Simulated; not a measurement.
## glassy 91GeO2-6Al2O3-3Sc2O3 (mol %): a classical model handed to DFT

How the cell was made: 102 atoms (29 Ge, 4 Al, 2 Sc, 67 O) placed at random at 3.62 g/cm^3, melted at 4000 K for 10 ps at fixed volume with the Morse and Coulomb pair potential with partial charges (Pedone, Malavasi, Menziani, Cormack and Segre, J. Phys. Chem. B 110, 11780 (2006)). Quenched from 2500 K to 300 K at 50 K/ps and fixed volume, held 10 ps at zero pressure. It then ran for 0.18 ps of ab initio molecular dynamics with the program (PBE, PAW, plane waves); the last two thirds are averaged (121 frames, mean temperature 650 K). Composition: Ge 28.4, Al 3.9, Sc 2.0, O 65.7 atom %, 102 atoms, 3.808 g/cm³.

The question is how far the functional moves the structure, and what X-rays and neutrons would then show.

The step of 1 fs has to resolve the fastest vibration, that of the lightest atoms and stiffest bonds. The volume is fixed, since the run is too short for a cell to find its own. One k-point, Γ, is the usual economy for a cell of this size.

input.yaml:

```yaml
crystal:
  lattice:
    - [11.37571, 0.0, 0.0]
    - [0.0, 11.37571, 0.0]
    - [0.0, 0.0, 11.37571]
  atoms:
    - { symbol: Ge, position: [0.34093, 0.95624, 0.92174] }
    - { symbol: Ge, position: [0.15472, 0.83314, 0.08995] }
    - { symbol: Ge, position: [0.16482, 0.7227, 0.60578] }
    - { symbol: Ge, position: [0.78186, 0.56571, 0.02488] }
[... 96 atom lines left out ...]
    - { symbol: O, position: [0.14931, 0.09813, 0.61284] }
    - { symbol: O, position: [0.82693, 0.24245, 0.87625] }
kpoints:
  mp_grid: { grid: [1, 1, 1] }
hamiltonian:
  xc: pbe
scf:
  occupations: { method: gaussian, width: 0.025 }
output:
  forces: true
md:
  timestep: 1.0
  n_steps: 180
  ensemble: nve
  temperature: 300
  initial_velocities: maxwell_boltzmann
  seed: 9315
```

```console
$ dft run input.yaml --threads 4 --pin off --max-ram 8192MiB --backend cpu --events-out ev --progress --plain --runs-dir out
```

```text
Warning: md: disabling space-group detection — thermal motion breaks the input geometry's symmetry, so no spatial operation reduces the k-mesh or symmetrises the density; time reversal is kept, so that k and −k are [...]
Warning: RAYON_NUM_THREADS=4 ignored (pool sized by the plan → 4); use --threads N
Engine: dft, x86_64-unknown-linux-gnu
Pseudopotential: Ge, paw, valence charge 14, recommended cutoff 420 eV (normal), Ge.paw
Pseudopotential: Al, paw, valence charge 3, recommended cutoff 420 eV (normal), Al.paw
Pseudopotential: Sc, paw, valence charge 11, recommended cutoff 420 eV (normal), Sc.paw
Pseudopotential: O, paw, valence charge 6, recommended cutoff 420 eV (normal), O.paw
Functional definition: PBE
Crystal: 102 atoms, lattice volume = 1472.094 Å³
Basis set: ecut = 420 eV, 28671 PW (Γ), exchange–correlation on 160×160×160 points (8 copies of the dense FFT grid, shifted against one another)
Bands: 523, of which v1, the nominal top of the filled ones, is band 421 counted from 1 (420 counted from 0)
k-points: 1
[... other set-up lines, SCF lines and steps between those shown are left out ...]
md step     0: t =     0.00 fs  T =   300.0 K  F+E_penalty+E_count = -168989.10925724 eV  E_kin = 3.916578 eV  conserved = -168985.19267927 eV  (10 SCF iters)
md step    20: t =    20.00 fs  T =   717.1 K  F+E_penalty+E_count = -168994.56346024 eV  E_kin = 9.362031 eV  conserved = -168985.20142887 eV  (9 SCF iters)
md step    40: t =    40.00 fs  T =   535.1 K  F+E_penalty+E_count = -168992.18431295 eV  E_kin = 6.985806 eV  conserved = -168985.19850732 eV  (9 SCF iters)
md step    60: t =    60.00 fs  T =   640.9 K  F+E_penalty+E_count = -168993.56615235 eV  E_kin = 8.366916 eV  conserved = -168985.19923659 eV  (9 SCF iters)
md step    80: t =    80.00 fs  T =   719.6 K  F+E_penalty+E_count = -168994.59668567 eV  E_kin = 9.395185 eV  conserved = -168985.20150091 eV  (9 SCF iters)
md step   100: t =   100.00 fs  T =   606.7 K  F+E_penalty+E_count = -168993.12216467 eV  E_kin = 7.920187 eV  conserved = -168985.20197812 eV  (9 SCF iters)
md step   120: t =   120.00 fs  T =   704.0 K  F+E_penalty+E_count = -168994.39247456 eV  E_kin = 9.190985 eV  conserved = -168985.20148942 eV  (9 SCF iters)
md step   140: t =   140.00 fs  T =   629.6 K  F+E_penalty+E_count = -168993.41848575 eV  E_kin = 8.219851 eV  conserved = -168985.19863521 eV  (9 SCF iters)
md step   160: t =   160.00 fs  T =   642.2 K  F+E_penalty+E_count = -168993.58383867 eV  E_kin = 8.383981 eV  conserved = -168985.19985732 eV  (9 SCF iters)
md step   180: t =   180.00 fs  T =   640.7 K  F+E_penalty+E_count = -168993.56289985 eV  E_kin = 8.364513 eV  conserved = -168985.19838661 eV  (9 SCF iters)
[... last step's energies and forces left out ...]
--- MD trajectory: 180 steps, t = 0.0 → 180.0 fs ---
  final state: T = 640.7 K   F+E_penalty+E_count = -168993.56289985 eV   E_kin = 8.364513 eV
  conserved energy: peak-to-peak 1.093e-2 eV (1.072e-4 eV/atom) over 180.0 fs
```

Time and hardware: 28 min on 4 threads of Intel(R) Xeon(R) Platinum 8175M CPU @ 2.50GHz (Skylake/Cascade Lake), with other jobs on the host, peak memory 2.6 GiB.

S(Q) is the Faber–Ziman total, Σ ci cj fi fj (Sij − 1)/⟨f⟩² + 1. Below 4 Å⁻¹ the partials are summed on the cell's own reciprocal vectors (from 0.55 Å⁻¹) and folded with a Gaussian of σ = 0.12 Å⁻¹; above it they are transforms of g(r) out to 7.7 Å, tapered over the last 40 %. The fold lowers sharp peaks, and with so few vectors their positions are good to about 0.1 Å⁻¹. X-rays take neutral-atom form factors, neutrons coherent lengths (Ge 8.185, Al 3.449, Sc 12.1, O 5.8037 fm). G(r) = 4πrρ₀[g(r) − 1] carries the resolution of a Lorch-windowed transform up to 20 Å⁻¹. The patterns are simulated, not measured. The cell is small: beyond half the box only the part of each shell inside it is counted, and low-Q values rest on few vectors.

| pair | counted to (Å) | mean distance, DFT (Å) | neighbours, DFT |
| --- | --- | --- | --- |
| Ge–O | 2.60 | 1.83 | 4.27 |
| Al–O | 2.26 | 1.83 | 4.25 |
| O–O | 3.62 | 2.99 | 9.33 |
| Ge–Ge | 3.76 | 3.32 | 3.83 |
| Ge–Al | 3.90 | 3.28 | 0.78 |

Neighbours are of the second element around the first, counted to the first minimum of the DFT pair function.

```tsv
Q (Å⁻¹)	X-ray	neutron
1.0	-0.26	0.13
1.3	0.09	0.36
1.6	1.57	1.24
1.9	1.12	0.92
2.2	0.98	0.74
2.5	0.83	0.53
2.8	0.55	0.78
3.1	0.47	0.77
3.4	0.69	0.84
3.7	0.99	0.97
4.0	1.35	1.13
4.3	1.59	1.36
4.6	1.44	1.47
4.9	1.05	1.29
5.2	0.75	0.97
5.5	0.73	0.78
5.8	0.90	0.75
6.1	1.02	0.77
6.4	0.97	0.81
6.7	0.91	0.94
7.0	0.92	1.07
7.3	0.96	1.11
7.6	1.08	1.13
7.9	1.22	1.15
8.2	1.19	1.10
8.5	1.03	1.03
8.8	0.94	0.99
9.1	0.92	0.94
9.4	0.87	0.89
9.7	0.90	0.88
10.0	1.00	0.93
10.3	1.01	0.97
10.6	0.98	1.00
10.9	1.01	1.05
11.2	1.07	1.10
11.5	1.07	1.10
11.8	1.07	1.08
```

Maxima of G(r), r in Å (Å⁻²): X-ray: 1.79 (2.67), 3.29 (2.19), 4.47 (0.75), 5.73 (0.43), 6.39 (0.35); neutron: 1.79 (3.33), 2.94 (0.50), 4.45 (0.77), 5.74 (0.19).

Bonded neighbours (only these pairs count: cutoffs Ge–O 2.6 Å, Al–O 2.26 Å, Sc–O 2.72 Å): Ge: 4 73 %, 5 26 %, 6 0.7 %; Al: 4 75 %, 5 25 %; Sc: 5 60 %, 6 40 %; O: 2 73 %, 3 27 %. Bridging oxygens per network former of four or fewer bonds: Ge: Q3 13 %, Q4 87 %; Al: Q4 100 %. Oxygen by network formers bound (Si, B, P, Ge and Al count): one 4.2 %, two 81 %, three or more 15 %. O–Ge–O peak at 106°, O–Al–O peak at 106° and Ge–O–Ge peak at 128°. These counts come from 15 frames.

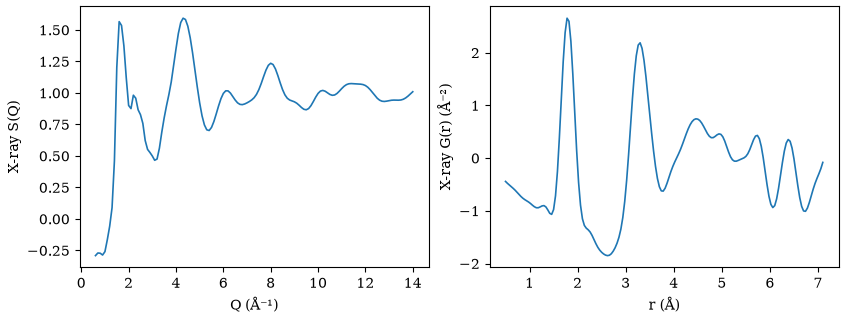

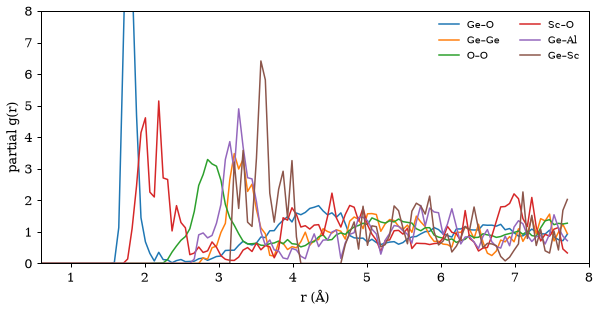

**Reading.** The run was started at 300 K and warmed, since the classical structure sheds energy on the DFT surface. Unlike atoms are nearest: the pair functions peak at 1.77 Å (Ge–O) and 2.87 Å (O–O). The ratio of these peaks, 1.62 (±0.04), compares with 1.73 for a triangle, 1.63 for a tetrahedron and 1.41 for an octahedron, and Ge has 4.3 anions. The weights that differ most between the probes (X-ray, neutron): Ge–Ge 0.35 and 0.13 and O–O 0.12 and 0.34. At 2.96 Å⁻¹ neutrons show a peak (0.82) where X-rays give 0.51: term by term, w(S − 1) with f = Z as a rough X-ray weight: O–O +0.20 against +0.07, Ge–Ge -0.05 against -0.15 and Sc–O +0.05 against +0.02 (neutron against X-ray). So short a run can't rebuild the bonding pattern of the start.

[Logs are printed without paths, hosts, clocks, repeated set-up lines and the standing remarks that a program may print on its own settings, such as how far it seeks lower states.]
